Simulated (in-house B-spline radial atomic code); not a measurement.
# Ho⁴⁹⁺: ionisation energy by several methods

Aim: the ionisation energy of Ho⁴⁹⁺ by several methods, each as the difference of two self-consistent energies (Ho⁴⁹⁺ and the next ion, [Ne] 3s2 3p5).

The numbers are computed with in-house B-spline radial atomic code version 1 (scalar-relativistic (X2C), several functionals, spin-polarised, exact exchange averaged over the configuration; spherical all-electron atom at the radial basis limit), except any that are marked as measured or tabulated.

## (1) The atom as given

* element: holmium (Z = 67)
* charge: +49
* electrons: 18
* configuration: [Ne] 3s2 3p6
* nucleus: Fermi, rms radius 5.202 fm

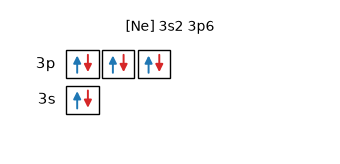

Outer shells as boxes.

Where spins are not typed, each open shell is filled with up spins first.

## (2) B3LYP, a global hybrid

Settings of the run:

```ini
Z = 67
electrons = 18.0
configuration = [Ne] 3s2 3p6
hamiltonian = x2c
method = b3lyp
spin_polarised = True
nucleus = fermi
rms_radius = 5.2022
mass_number = 165
atomic_mass = 164.930329116
speed_of_light = 137.035999084
exact_exchange = averaged over the configuration
```

Run with:

```sh
$ python run_scf.py task.json out
```

The settings of every run stand in task.json; they run in order.

Main fields of the result record, rounded:

```text
{
  "status": "converged",
  "scf [iteration, energy, orbital gradient]": [
    [1, -10312.798285, 10.4],
    [2, -10358.4985013, 0.558],
    [3, -10358.7430229, 0.257],
    [4, -10358.794645, 0.118],
    [5, -10358.8083294, 0.00936],
    [6, -10358.8084235, 8.52e-06],
    [7, -10358.8084235, 2e-07]
  ],
  "energy [hartree]": {"total": -10358.8084235, "kinetic": 11604.1807542, "nuclear": -23125.3123257, "coulomb": 1322.41997175, "exact_exchange": -31.7237862638, "xc": -128.373037449},
  "orbitals [hartree, bohr; up spins, the down spins are equal]": [
    ["name", "occ", "eps", "<r>", "<r^2>", "<1/r>", "r_max"],
    ["1s up", 1.0, -2157.9446, 0.019996, 0.00055544, 82.1, 0.012235],
    ["2s up", 1.0, -458.70464, 0.086539, 0.0088929, 19.213, 0.074159],
    ["2p up", 3.0, -421.11904, 0.076726, 0.0071809, 16.691, 0.059817],
    ["3s up", 1.0, -176.89164, 0.21299, 0.051813, 7.503, 0.2017],
    ["3p up", 3.0, -165.38163, 0.20846, 0.050273, 6.7927, 0.1959]
  ],
  "sum_r [bohr^k]": {"-1": 358.5337, "1": 2.350184, "2": 0.46725},
  "radius_at_0.001 [bohr]": 0.6476,
  "radius_enclosing_fraction [bohr]": {"0.5": 0.1035, "0.9": 0.2648, "0.99": 0.3806},
  "slater [hartree]": {
    "F0(3s up,3s up)": 4.2154,
    "F0(3s up,3s down)": 4.2154,
    "F0(3s up,3p up)": 4.2574,
    "G1(3s up,3p up)": 2.7355,
    "F0(3s up,3p down)": 4.2574,
    "F0(3s down,3s down)": 4.2154,
    "F0(3s down,3p up)": 4.2574,
    "F0(3s down,3p down)": 4.2574,
    "G1(3s down,3p down)": 2.7355,
    "F0(3p up,3p up)": 4.3144,
    "F2(3p up,3p up)": 2.1496,
    "F0(3p up,3p down)": 4.3144,
    "F2(3p up,3p down)": 2.1496,
    "F0(3p down,3p down)": 4.3144,
    "F2(3p down,3p down)": 2.1496
  },
  "ionisation_energy [hartree]": 166.942549
}
```

It took 0.38 s on 1 thread, shared host.

The run also solves the next ion with the same method; the record keeps the difference, ionisation_energy. radius_at_0.001 is where the density falls to 0.001 electrons per bohr³.

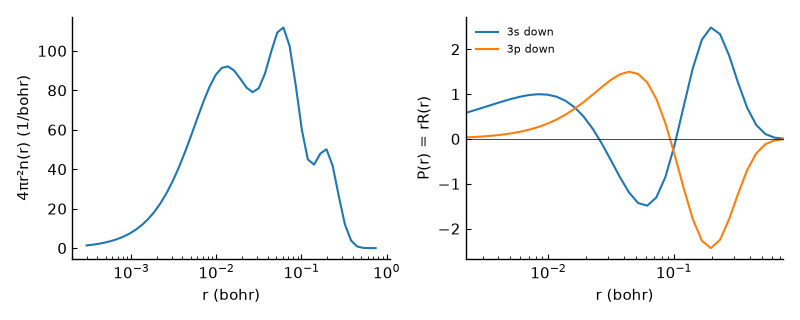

Radial density (left) and the radial functions of 3s down, 3p down (right).

On the record's full grid the radial density has clear maxima near r = 0.014, 0.061, 0.20 bohr.

## (3) M06-2X, a global hybrid

Changes to the settings of step 2:

```diff
@@ -4,3 +4,3 @@
 hamiltonian = x2c
-method = b3lyp
+method = m062x
 spin_polarised = True
```

Result record:

```text
{
  "status": "converged",
  "warnings": ["states collapsed into the nucleus by a negative tau potential were left out of the aufbau"],
  "iterations": 10,
  "energy [hartree]": {"total": -10359.6444612, "kinetic": 11605.4452857, "nuclear": -23126.7545102, "coulomb": 1322.61839832, "exact_exchange": -85.6601959409, "xc": -75.2934390756},
  "orbitals [hartree, bohr; up spins, the down spins are equal]": [
    ["name", "occ", "eps", "<r>"],
    ["1s up", 1.0, -2164.1936, 0.02],
    ["2s up", 1.0, -460.52039, 0.086526],
    ["2p up", 3.0, -422.91558, 0.076638],
    ["3s up", 1.0, -177.66984, 0.21307],
    ["3p up", 3.0, -166.00444, 0.20848]
  ],
  "sum_r [bohr^k]": {"-1": 358.5545, "1": 2.349916, "2": 0.4671614},
  "ionisation_energy [hartree]": 166.91473
}
```

Wall time 2.7 s (1 thread, shared host).

Meta-GGA runs start from a PBE run whose iterations are not counted.

## (4) r2SCAN0, a global hybrid

Changes to the settings of step 3:

```diff
@@ -4,3 +4,3 @@
 hamiltonian = x2c
-method = m062x
+method = r2scan0
 spin_polarised = True
```

Result record:

```text
{
  "status": "converged",
  "iterations": 6,
  "energy [hartree]": {"total": -10358.7154428, "kinetic": 11603.6909316, "nuclear": -23124.714598, "coulomb": 1322.322312, "exact_exchange": -39.6588199752, "xc": -120.35526847},
  "orbitals [hartree, bohr; up spins, the down spins are equal]": [
    ["name", "occ", "eps", "<r>"],
    ["1s up", 1.0, -2161.0517, 0.019997],
    ["2s up", 1.0, -459.80096, 0.086472],
    ["2p up", 3.0, -421.97476, 0.07669],
    ["3s up", 1.0, -177.34703, 0.21298],
    ["3p up", 3.0, -165.61543, 0.20858]
  ],
  "sum_r [bohr^k]": {"-1": 358.52, "1": 2.350524, "2": 0.4673593},
  "ionisation_energy [hartree]": 167.035963
}
```

Wall time 0.59 s (1 thread, shared host).

## (5) Results

| method | rung | total energy (hartree) | ΔSCF (eV) | −ε highest (eV) | ΔSCF less tabulated (eV) |
| --- | --- | --- | --- | --- | --- |
| B3LYP | global hybrid | -10358.8084 | 4542.74 | 4500.26 (3p up) | +73.74 |
| M06-2X | global hybrid | -10359.6445 | 4541.98 | 4517.21 (3p up) | +72.98 |
| r2SCAN0 | global hybrid | -10358.7154 | 4545.28 | 4506.63 (3p up) | +76.28 |

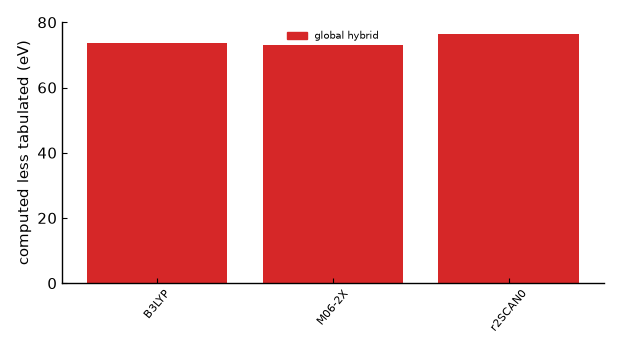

Error of each method against the tabulated value; one colour a rung.

What this shows: The tabulated ionisation energy is 4469 ± 4 eV (tabulated theoretical; NIST Atomic Spectra Database). M06-2X comes nearest (+72.98 eV) and r2SCAN0 is farthest (+76.28 eV, 1.7 %). All methods miss on the same side by much the same amount, which points to something that they share. Relativistic terms that these runs lack can be as large as the gaps between close methods, so the nearest may be so by luck. Spin-orbit coupling is left out. Open shells are averaged (over orientations, and over spins where the run is restricted), while tables refer to the lowest levels.

Cost against accuracy (CPU time on one thread of a shared host; * marks runs that also wrote radial tables):

| method | CPU time | miss (eV) |
| --- | --- | --- |
| B3LYP* | 0.38 s | +73.74 |
| r2SCAN0 | 0.58 s | +76.28 |
| M06-2X* | 2.7 s | +72.98 |
